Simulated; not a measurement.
# Infrared spectrum of BaLiF₃ from first principles

BaLiF₃ in the cubic space group Pm3̄m, a = 3.892 Å. Zone-centre modes computed with LDA by linear response (a plane-wave cutoff of 1143 eV and 6 × 6 × 6 k-points). Each line is drawn with a width of 8 cm⁻¹, chosen for the plot; the lines are those of transverse modes, and the longitudinal ones of polar modes lie higher.

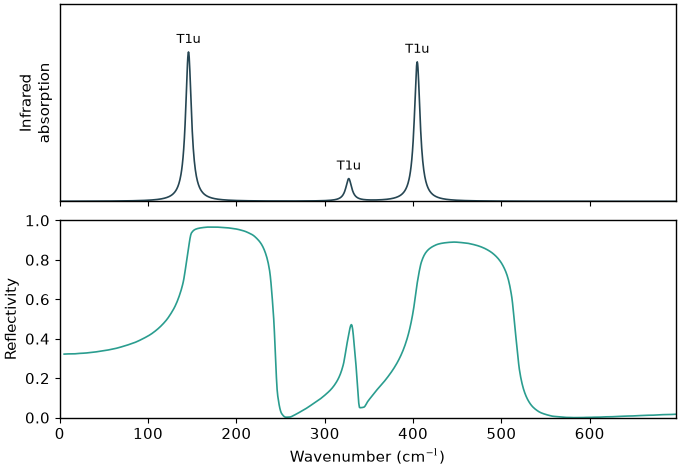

Of the 15 modes at the zone centre three are acoustic. The other 12 lie at four frequencies. In the infrared spectrum the T1u mode at 145.8 cm⁻¹ is the strongest. The crystal has a centre of inversion, so no mode shows in both spectra. The mode at 198 cm⁻¹ has next to no strength in either spectrum. The vibrations raise the dielectric constant from 2.73 (electrons alone) to 13.13. More than 80 % of the light is reflected from about 145 to 235 cm⁻¹ and from about 410 to 495 cm⁻¹: reststrahlen bands. The reflectivity treats each mode as an oscillator whose damping is assumed to be 2 % of its frequency.

The run says nothing on whether this crystal structure is the stable one.

The run (DFPT phonons and Raman tensors, LDA, BaLiF3, 5 atoms, k-mesh 6×6×6, cutoff 1142.9 eV) took 51 s on 4 threads of AMD EPYC 9R45 (Zen 5), shared host.
